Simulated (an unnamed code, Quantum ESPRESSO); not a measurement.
# HfPbO3 (Pm-3m): zone-centre phonons, part 2 of 3

Wanted: the vibrations of HfPbO3 (Pm-3m) at Γ, by two programs.

Quantum ESPRESSO 7.5; DFT LDA, scalar-relativistic, plane waves, GBRV ultrasoft pseudopotentials.

So far. Step 2 (A first look): A gap of 2.3 eV opens on this mesh, so the crystal is taken as an insulator; the start stands at -9.6 GPa. Step 4 (Ground state): The cell stands at -0.094 GPa, close enough for phonons. The relaxed cell has a = 4.079 Å (conventional setting).

### Step 5. Zone-centre response

At q = 0 one unit cell holds all displacements; symmetry groups them into irreducible representations that are solved one by one. The response to a field gives ε∞ and the Born charges, which polar modes need.

ph.in reads:

```
phonons
&INPUTPH
  prefix = 'x'
  outdir = './tmp'
  fildyn = 'g.dyn'
  tr2_ph = 1.0d-18
  epsil  = .true.
/
0.000000000000 0.000000000000 0.000000000000
```

The run is started by

```bash
$ OMP_NUM_THREADS=1 mpirun -n 4 ph.x -nk 4 -in ph.in > ph.out
```

Output:

```text
[banners, grids, parts of the stress and lines that vanish by symmetry left out]
[banner, memory and clock lines left out]
Program PHONON v.7.5

     ./tmp/x.save/

     IMPORTANT: XC functional enforced from input :
     Exchange-correlation= PZ
                           (   1   1   0   0   0   0   0)
     Any further DFT definition will be discarded
     Please, verify this is what you really want

     G-vector sticks info

     Check: negative core charge=   -0.000001

     negative rho (up, down):  1.283E-01 0.000E+00
     Reading collected, re-writing distributed wavefunctions in ./tmp/

     Number and degeneracy of irreps per q-point
       N         xq(1)         xq(2)         xq(3)   N irreps
       1   0.000000000   0.000000000   0.000000000       5
        3   3   3   3   3

     Calculation of q =    0.0000000   0.0000000   0.0000000

     phonons

     bravais-lattice index     =            1
     lattice parameter (alat)  =       7.7078  a.u.
     unit-cell volume          =     457.9283 (a.u.)^3
     number of atoms/cell      =            5
     number of atomic types    =            3
     kinetic-energy cut-off    =      45.0000  Ry
     charge density cut-off    =     270.0000  Ry
     convergence threshold     =      1.0E-18
     beta                      =       0.7000
     number of iterations used =            4
     Exchange-correlation= PZ
                           (   1   1   0   0   0   0   0)

     celldm(1)=    7.70784  celldm(2)=    0.00000  celldm(3)=    0.00000
     celldm(4)=    0.00000  celldm(5)=    0.00000  celldm(6)=    0.00000

     crystal axes: (cart. coord. in units of alat)
               a(1) = (  1.0000  0.0000  0.0000 )
               a(2) = (  0.0000  1.0000  0.0000 )
               a(3) = (  0.0000  0.0000  1.0000 )

     reciprocal axes: (cart. coord. in units 2 pi/alat)
               b(1) = (  1.0000  0.0000  0.0000 )
               b(2) = (  0.0000  1.0000  0.0000 )
               b(3) = (  0.0000  0.0000  1.0000 )

     Atoms inside the unit cell:

     Cartesian axes

     site n.  atom      mass           positions (alat units)
        1  Hf    178.4900   tau(    1) = (    0.50000    0.50000    0.50000  )
        2  Pb    207.2000   tau(    2) = (    0.00000    0.00000    0.00000  )
        3  O      15.9990   tau(    3) = (    0.00000    0.50000    0.50000  )
        4  O      15.9990   tau(    4) = (    0.50000    0.00000    0.50000  )
        5  O      15.9990   tau(    5) = (    0.50000    0.50000    0.00000  )

     Computing dynamical matrix for
                    q = (   0.0000000   0.0000000   0.0000000 )

     49 Sym.Ops. (with q -> -q+G )

     G cutoff =  406.3208  (  34457 G-vectors)     FFT grid: ( 45, 45, 45)
     G cutoff =  270.8805  (  18805 G-vectors)  smooth grid: ( 36, 36, 36)
     number of k points=    20
                       cart. coord. in units 2pi/alat
        k(    1) = (   0.0000000   0.0000000   0.0000000), wk =   0.0092593
        k(    2) = (   0.0000000   0.0000000   0.1666667), wk =   0.0555556
        k(    3) = (   0.0000000   0.0000000   0.3333333), wk =   0.0555556
        [... further k-points left out ...]

     PseudoPot. # 1 for Hf read from file:
     ./pseudo/Hf.upf
     Pseudo is Ultrasoft + core correction, Zval = 12.0

     PseudoPot. # 2 for Pb read from file:
     ./pseudo/Pb.upf
     Pseudo is Ultrasoft + core correction, Zval = 14.0

     PseudoPot. # 3 for O  read from file:
     ./pseudo/O.upf
     Pseudo is Ultrasoft + core correction, Zval =  6.0

     Mode symmetry, O_h (m-3m)  point group:

     Electric field:
     Dielectric constant
     Born effective charges as d Force / d E

     Atomic displacements:
     There are    5 irreducible representations

     Representation     1      3 modes -  To be done

     Representation     2      3 modes -  To be done

     Representation     3      3 modes -  To be done

     Representation     4      3 modes -  To be done

     Representation     5      3 modes -  To be done

     Alpha used in Ewald sum =   2.5000

     negative rho (up, down):  1.283E-01 0.000E+00

     Electric Fields Calculation

      iter #   1   av.it.:   9.6
      thresh= 1.000E-02 alpha_mix =  0.700 |ddv_scf|^2 =  8.754E-08

      [... iterations left out ...]
      iter #   9   av.it.:  18.6
      thresh= 4.972E-10 alpha_mix =  0.700 |ddv_scf|^2 =  3.281E-19

     End of electric fields calculation

          Dielectric constant in cartesian axis

          (       6.735420832       0.000000000       0.000000000 )
          (       0.000000000       6.735420832       0.000000000 )
          (       0.000000000       0.000000000       6.735420832 )

          Effective charges (d Force / dE) in cartesian axis without acoustic sum rule applied (asr)

           atom    1  Hf    Mean Z*:        5.68137
      Ex  (        5.68137        0.00000        0.00000 )
      Ey  (        0.00000        5.68137        0.00000 )
      Ez  (        0.00000        0.00000        5.68137 )
           atom    2  Pb    Mean Z*:        3.93332
      Ex  (        3.93332        0.00000        0.00000 )
      Ey  (        0.00000        3.93332        0.00000 )
      Ez  (        0.00000        0.00000        3.93332 )
           atom    3  O     Mean Z*:       -3.21197
      Ex  (       -4.60311        0.00000        0.00000 )
      Ey  (        0.00000       -2.51640        0.00000 )
      Ez  (        0.00000        0.00000       -2.51640 )
           atom    4  O     Mean Z*:       -3.21197
      Ex  (       -2.51640        0.00000        0.00000 )
      Ey  (        0.00000       -4.60311        0.00000 )
      Ez  (        0.00000        0.00000       -2.51640 )
           atom    5  O     Mean Z*:       -3.21197
      Ex  (       -2.51640        0.00000        0.00000 )
      Ey  (        0.00000       -2.51640        0.00000 )
      Ez  (        0.00000        0.00000       -4.60311 )

          Effective charges Sum: Mean:       -0.02121
             -0.02121        0.00000        0.00000
              0.00000       -0.02121        0.00000
              0.00000        0.00000       -0.02121

          Effective charges (d Force / dE) in cartesian axis with asr applied:
           atom    1  Hf    Mean Z*:        5.68562
      E*x (        5.68562        0.00000        0.00000 )
      E*y (        0.00000        5.68562        0.00000 )
      E*z (        0.00000        0.00000        5.68562 )
           atom    2  Pb    Mean Z*:        3.93756
      E*x (        3.93756        0.00000        0.00000 )
      E*y (        0.00000        3.93756        0.00000 )
      E*z (        0.00000        0.00000        3.93756 )
           atom    3  O     Mean Z*:       -3.20773
      E*x (       -4.59886        0.00000        0.00000 )
      E*y (        0.00000       -2.51216        0.00000 )
      E*z (        0.00000        0.00000       -2.51216 )
           atom    4  O     Mean Z*:       -3.20773
      E*x (       -2.51216        0.00000        0.00000 )
      E*y (        0.00000       -4.59886        0.00000 )
      E*z (        0.00000        0.00000       -2.51216 )
           atom    5  O     Mean Z*:       -3.20773
      E*x (       -2.51216        0.00000        0.00000 )
      E*y (        0.00000       -2.51216        0.00000 )
      E*z (        0.00000        0.00000       -4.59886 )

     Representation #   1 modes #   1   2   3

     Self-consistent Calculation

      iter #   1   av.it.:   8.1
      thresh= 1.000E-02 alpha_mix =  0.700 |ddv_scf|^2 =  6.143E-07

      [... iterations left out ...]
      iter #   8   av.it.:  20.7
      thresh= 8.332E-10 alpha_mix =  0.700 |ddv_scf|^2 =  7.120E-19

     End of self-consistent calculation

     Convergence has been achieved

     Representation #   2 modes #   4   5   6

     Self-consistent Calculation

      iter #   1   av.it.:   8.9
      thresh= 1.000E-02 alpha_mix =  0.700 |ddv_scf|^2 =  1.788E-06

      [... iterations left out ...]
      iter #   9   av.it.:  18.9
      thresh= 4.595E-10 alpha_mix =  0.700 |ddv_scf|^2 =  1.815E-19

     End of self-consistent calculation

     Convergence has been achieved

     Representation #   3 modes #   7   8   9

     Self-consistent Calculation

      iter #   1   av.it.:   8.4
      thresh= 1.000E-02 alpha_mix =  0.700 |ddv_scf|^2 =  9.418E-07

      [... iterations left out ...]
      iter #   9   av.it.:  18.6
      thresh= 3.123E-10 alpha_mix =  0.700 |ddv_scf|^2 =  9.829E-20

     End of self-consistent calculation

     Convergence has been achieved

     Representation #   4 modes #  10  11  12

     Self-consistent Calculation

      iter #   1   av.it.:   7.8
      thresh= 1.000E-02 alpha_mix =  0.700 |ddv_scf|^2 =  6.537E-07

      [... iterations left out ...]
      iter #   8   av.it.:  19.2
      thresh= 7.700E-10 alpha_mix =  0.700 |ddv_scf|^2 =  5.756E-19

     End of self-consistent calculation

     Convergence has been achieved

     Representation #   5 modes #  13  14  15

     Self-consistent Calculation

      iter #   1   av.it.:   7.3
      thresh= 1.000E-02 alpha_mix =  0.700 |ddv_scf|^2 =  2.361E-07

      [... iterations left out ...]
      iter #   7   av.it.:  20.7
      thresh= 1.194E-10 alpha_mix =  0.700 |ddv_scf|^2 =  8.560E-21

     End of self-consistent calculation

     Convergence has been achieved

     Number of q in the star =    1
     List of q in the star:
          1   0.000000000   0.000000000   0.000000000

          Dielectric constant in cartesian axis

          (       6.735420832       0.000000000       0.000000000 )
          (       0.000000000       6.735420832       0.000000000 )
          (       0.000000000       0.000000000       6.735420832 )

          Effective charges (d Force / dE) in cartesian axis without acoustic sum rule applied (asr)

           atom    1  Hf    Mean Z*:        5.68137
      Ex  (        5.68137        0.00000        0.00000 )
      Ey  (        0.00000        5.68137        0.00000 )
      Ez  (        0.00000        0.00000        5.68137 )
           atom    2  Pb    Mean Z*:        3.93332
      Ex  (        3.93332        0.00000        0.00000 )
      Ey  (        0.00000        3.93332        0.00000 )
      Ez  (        0.00000        0.00000        3.93332 )
           atom    3  O     Mean Z*:       -3.21197
      Ex  (       -4.60311        0.00000        0.00000 )
      Ey  (        0.00000       -2.51640        0.00000 )
      Ez  (        0.00000        0.00000       -2.51640 )
           atom    4  O     Mean Z*:       -3.21197
      Ex  (       -2.51640        0.00000        0.00000 )
      Ey  (        0.00000       -4.60311        0.00000 )
      Ez  (        0.00000        0.00000       -2.51640 )
           atom    5  O     Mean Z*:       -3.21197
      Ex  (       -2.51640        0.00000        0.00000 )
      Ey  (        0.00000       -2.51640        0.00000 )
      Ez  (        0.00000        0.00000       -4.60311 )

          Effective charges Sum: Mean:       -0.02121
             -0.02121        0.00000        0.00000
              0.00000       -0.02121        0.00000
              0.00000        0.00000       -0.02121

          Effective charges (d Force / dE) in cartesian axis with asr applied:
           atom    1  Hf    Mean Z*:        5.68562
      E*x (        5.68562        0.00000        0.00000 )
      E*y (        0.00000        5.68562        0.00000 )
      E*z (        0.00000        0.00000        5.68562 )
           atom    2  Pb    Mean Z*:        3.93756
      E*x (        3.93756        0.00000        0.00000 )
      E*y (        0.00000        3.93756        0.00000 )
      E*z (        0.00000        0.00000        3.93756 )
           atom    3  O     Mean Z*:       -3.20773
      E*x (       -4.59886        0.00000        0.00000 )
      E*y (        0.00000       -2.51216        0.00000 )
      E*z (        0.00000        0.00000       -2.51216 )
           atom    4  O     Mean Z*:       -3.20773
      E*x (       -2.51216        0.00000        0.00000 )
      E*y (        0.00000       -4.59886        0.00000 )
      E*z (        0.00000        0.00000       -2.51216 )
           atom    5  O     Mean Z*:       -3.20773
      E*x (       -2.51216        0.00000        0.00000 )
      E*y (        0.00000       -2.51216        0.00000 )
      E*z (        0.00000        0.00000       -4.59886 )

     Diagonalizing the dynamical matrix

     q = (    0.000000000   0.000000000   0.000000000 )

 **************************************************************************
     freq (    1) =      -3.741087 [THz] =    -124.789240 [cm-1]
     freq (    2) =      -3.741087 [THz] =    -124.789240 [cm-1]
     freq (    3) =      -3.741087 [THz] =    -124.789240 [cm-1]
     freq (    4) =      -0.221245 [THz] =      -7.379952 [cm-1]
     freq (    5) =      -0.221245 [THz] =      -7.379952 [cm-1]
     freq (    6) =      -0.221245 [THz] =      -7.379952 [cm-1]
     freq (    7) =       2.936089 [THz] =      97.937403 [cm-1]
     freq (    8) =       2.936089 [THz] =      97.937403 [cm-1]
     freq (    9) =       2.936089 [THz] =      97.937403 [cm-1]
     freq (   10) =       4.308749 [THz] =     143.724398 [cm-1]
     freq (   11) =       4.308749 [THz] =     143.724398 [cm-1]
     freq (   12) =       4.308749 [THz] =     143.724398 [cm-1]
     freq (   13) =      18.111026 [THz] =     604.118809 [cm-1]
     freq (   14) =      18.111026 [THz] =     604.118809 [cm-1]
     freq (   15) =      18.111026 [THz] =     604.118809 [cm-1]
 **************************************************************************

     Mode symmetry, O_h (m-3m)  point group:

     freq (   1-   3) =       -124.8  [cm-1]   --> T_1u G_15  G_4- I
     freq (   4-   6) =         -7.4  [cm-1]   --> T_1u G_15  G_4- I
     freq (   7-   9) =         97.9  [cm-1]   --> T_2u G_25  G_5-
     freq (  10-  12) =        143.7  [cm-1]   --> T_1u G_15  G_4- I
     freq (  13-  15) =        604.1  [cm-1]   --> T_1u G_15  G_4- I
```

Read from the output:

```yaml
miss_of_the_charge_sum_rule: 0.02122 e
largest_acoustic_frequency_at_the_zone_centre_before_the_sum_rule: -7.38 cm⁻¹
highest_optical_zone_centre_mode_no_lo_to_term: 604.1 cm⁻¹
lowest_optical_zone_centre_mode: -124.8 cm⁻¹
mean_high_frequency_dielectric_constant: 6.735
largest_born_charge_in_size_third_of_the_trace: 5.681 e
```

Born charge (rows field, columns displacement), before the sum rule (e), principal values of the symmetric part by kind of site:

| atom | atoms with these values | low | middle | high | mean |
| --- | --- | --- | --- | --- | --- |
| Hf1 | 1 | 5.68 | 5.68 | 5.68 | 5.68 |
| Pb2 | 1 | 3.93 | 3.93 | 3.93 | 3.93 |
| O3 | 3 | -4.60 | -2.52 | -2.52 | -3.21 |

In full for O3:

```
-4.60  0.00  0.00
 0.00 -2.52  0.00
 0.00  0.00 -2.52
```

High-frequency dielectric tensor:

```
6.74 0.00 0.00
0.00 6.74 0.00
0.00 0.00 6.74
```

The acoustic modes at Γ come out as far as 7.4 cm⁻¹ from zero, where they should vanish, a small numerical error; the Born charges miss their sum rule by 0.021 e, which is fair. The lowest optical mode is imaginary, 125i cm⁻¹, an instability at this level and on this k mesh.

### Step 6. Zone-centre analysis

A rigid shift of the crystal must cost nothing, but grids and finite bases break this; the acoustic sum rule is imposed before the matrix is diagonalised again. With Born charges the intensities follow; a static dielectric tensor has no meaning with imaginary modes.

dynmat.in reads:

```
&INPUT
  fildyn = 'g.dyn'
  asr    = 'simple'
  fileig = 'dynmat.eig'
  lperm  = .true.
/
```

The run is started by

```bash
$ dynmat.x -in dynmat.in > dynmat.out
```

Output:

```text
[banner, memory and clock lines left out]
Program DYNMAT v.7.5

     Reading Dynamical Matrix from file g.dyn
     ...Force constants read
     ...epsilon and Z* read
     A direction for q was not specified:TO-LO splitting will be absent

     Polarizability (A^3 units)
     multiply by 0.343429 for Clausius-Mossotti correction
        30.971077    0.000000    0.000000
         0.000000   30.971077    0.000000
         0.000000    0.000000   30.971077

     IR activities are in (D/A)^2/amu units

# mode   [cm-1]    [THz]      IR
    1   -124.19   -3.7232   22.7427
    2   -124.19   -3.7232   22.7427
    3   -124.19   -3.7232   22.7427
    4     -0.00   -0.0000    0.0000
    5     -0.00   -0.0000    0.0000
    6      0.00    0.0000    0.0000
    7     99.05    2.9695    0.0000
    8     99.05    2.9695    0.0000
    9     99.05    2.9695    0.0000
   10    144.04    4.3181   10.7860
   11    144.04    4.3181   10.7860
   12    144.04    4.3181   10.7860
   13    604.29   18.1161   21.0756
   14    604.29   18.1161   21.0756
   15    604.29   18.1161   21.0756

Electronic dielectric permittivity tensor (relative, adimensional)
         6.735421    0.000000    0.000000
         0.000000    6.735421    0.000000
         0.000000    0.000000    6.735421

 ... with zone-center polar mode contributions
        24.889759   -0.000000    0.000000
        -0.000000   24.889759   -0.000000
         0.000000   -0.000000   24.889759

[end of the log left out, with the tail of the file of modes that dynmat.x writes under the same name]
```

Numbers from this step:

| Quantity | Value |
| --- | --- |
| highest optical zone-centre mode (no LO-TO term) | 604.3 cm⁻¹ |
| lowest optical zone-centre mode | -124.2 cm⁻¹ |

Unit eigenvectors of the mass-weighted matrix after the sum rule; no LO-TO term. Modes at Γ, with each element's share of the kinetic energy (negative means imaginary):

```
mode  frequency (cm⁻¹)  Hf %  Pb %  O %
   1            -124.2     5    32   63
   2            -124.2     5    32   63
   3            -124.2     5    32   63
   4               0.0    41    48   11
   5               0.0    41    48   11
   6               0.0    41    48   11
   7              99.0     0     0  100
   8              99.0     0     0  100
   9              99.0     0     0  100
  10             144.0    51    20   29
  11             144.0    51    20   29
  12             144.0    51    20   29
  13             604.3     3     0   97
  14             604.3     3     0   97
  15             604.3     3     0   97
```

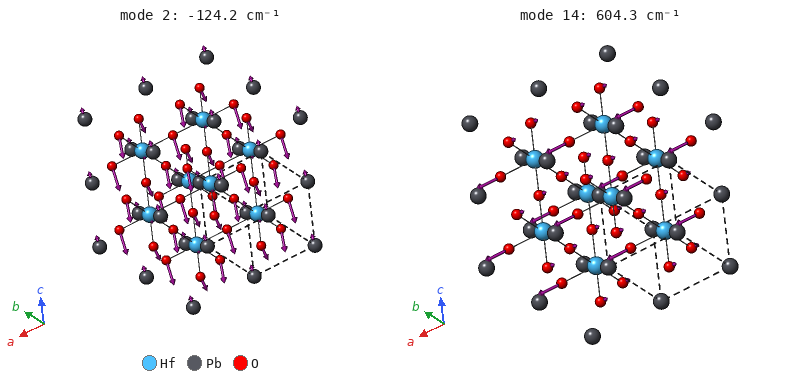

Displacement patterns of modes 2 and 14 at Γ; arrows are exaggerated. 2×2×2 cells are drawn. Some periodic images of atoms are drawn too.

Degenerate modes summed, no LO-TO term; imaginary modes left out. Lines of the infrared spectrum (strongest = 100):

```csv
position (cm⁻¹),lines merged,"IR intensity, relative"
99,3,0.0
144,3,51
604,3,100
```

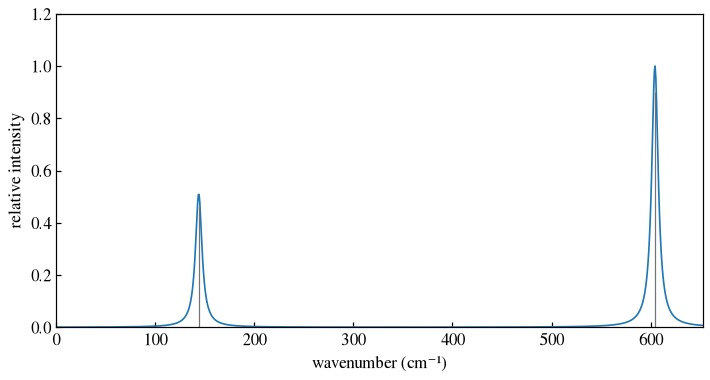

The infrared spectrum, broadened with Lorentzians of width 8 cm⁻¹; bars mark the lines.

The rule also moves an optical mode by 1.1 cm⁻¹.

### Step 7. Sum rules set otherwise: a sum rule for molecules or wires on a crystal

This rule also removes rotations, which suits wires and not a crystal; it is tried to see the harm.

dynmat.in reads:

```
&INPUT
  fildyn = 'g.dyn'
  asr    = 'one-dim'
  fileig = 'dynmat.eig'
  lperm  = .true.
/
```

The run is started by

```bash
$ dynmat.x -in dynmat.in > dynmat.out
```

Output:

```text
[banner, memory and clock lines left out]
Program DYNMAT v.7.5

     Reading Dynamical Matrix from file g.dyn
     ...Force constants read
     ...epsilon and Z* read
asr rotation axis in 1D system=    3
     Acoustic Sum Rule: || Z*(ASR) - Z*(orig)|| =    1.301314E+00
     Acoustic Sum Rule: ||dyn(ASR) - dyn(orig)||=    1.474388E-01
     A direction for q was not specified:TO-LO splitting will be absent

     Polarizability (A^3 units)
     multiply by 0.343429 for Clausius-Mossotti correction
        30.971077    0.000000    0.000000
         0.000000   30.971077    0.000000
         0.000000    0.000000   30.971077

     IR activities are in (D/A)^2/amu units

# mode   [cm-1]    [THz]      IR
    1   -150.81   -4.5212   26.6351
    2   -124.64   -3.7366   22.7956
    3   -124.64   -3.7366   22.7956
    4     -0.00   -0.0000    0.0000
    5     -0.00   -0.0000    0.0000
    6      0.00    0.0000    0.0000
    7      0.00    0.0000    0.0000
    8     97.94    2.9361    0.0000
    9     97.94    2.9361    0.0000
   10    143.74    4.3092   10.7299
   11    143.74    4.3092   10.7299
   12    197.72    5.9276    5.8458
   13    568.50   17.0431   19.0853
   14    604.12   18.1111   21.0789
   15    604.12   18.1111   21.0789

Electronic dielectric permittivity tensor (relative, adimensional)
         6.735421    0.000000    0.000000
         0.000000    6.735421    0.000000
         0.000000    0.000000    6.735421

 ... with zone-center polar mode contributions
        19.082515    5.791181    0.000000
         5.791181   19.082515    0.000000
         0.000000    0.000000   24.873696

[end of the log left out, with the tail of the file of modes that dynmat.x writes under the same name]
```

The program raised no error, yet the settings are not those of a careful run.

The fault: a sum rule for molecules or wires on a crystal; 1 optical mode is projected out to zero frequency, as if it were a rotation.

For a crystal the rule has to be 'simple' or 'crystal'.

Zone-centre frequencies as printed; negative means imaginary. Modes:

```
mode  frequency (cm⁻¹)
   1            -150.8
   2            -124.6
   3            -124.6
   4                 0
   5                 0
   6                 0
   7                 0
   8             97.94
   9             97.94
  10             143.7
  11             143.7
  12             197.7
  13             568.5
  14             604.1
  15             604.1
```

(Continued in part 3 of 3.)

[Host names and launcher messages were left out of these logs when they were recorded.]

[Logs are printed without paths, hosts, clocks, repeated set-up lines and the standing remarks that a program may print on its own settings, such as how far it seeks lower states.]

[Hosts, paths, dates, database ids (printed as entryN), source tags and the programs' standing remarks are cut or masked in the printed files.]
